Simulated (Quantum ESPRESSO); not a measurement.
# Fe₂CdO₄: crystal structure

Fe₂CdO₄, cubic, space group Fd3̄m (No. 227), with a = 8.647 Å. The picture shows the structure after relaxing cell and atoms with PBEsol with D3(BJ) dispersion in Quantum ESPRESSO.

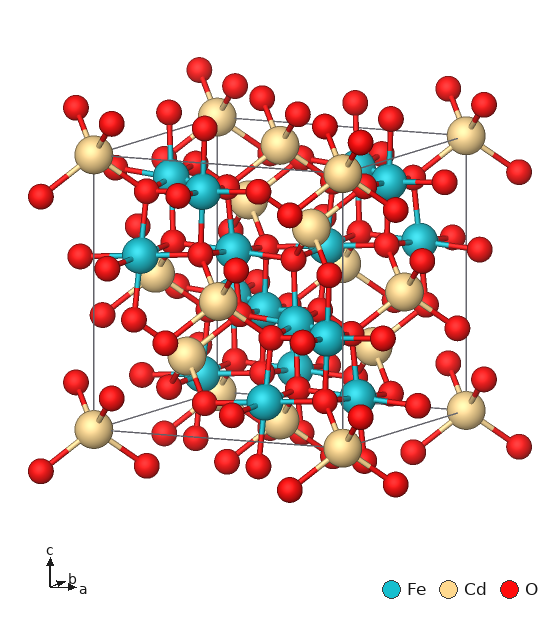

Thin lines mark the conventional cell. Atoms beyond the cell are drawn where they complete the neighbours of those inside.

Around each Fe lie six O, at the corners of a distorted octahedron, 2.02 Å away. Each Cd has four O neighbours, 2.13 Å away, at the corners of a regular tetrahedron. The FeO₆ octahedra share edges with one another. No two CdO₄ tetrahedra have an atom in common. Each O is bound to one Cd and three Fe. The bonds link all atoms into one three-dimensional net.

The conventional cell holds 8 formula units in 646.4 Å³, which makes a density of 5.92 g/cm³. Whether Fe₂CdO₄ takes this structure at room conditions isn't tested here.

Cost of the run (Quantum ESPRESSO's pw.x, cell relaxation, PBEsol+D3(BJ), spin-polarised, CdFe2O4, 14 atoms, k-mesh 4×4×4, cutoff 612.3 eV): 8.1 min of wall time on 4 MPI ranks of Arm Neoverse V2, shared host.

[This study's Quantum ESPRESSO runs used version 7.5.]
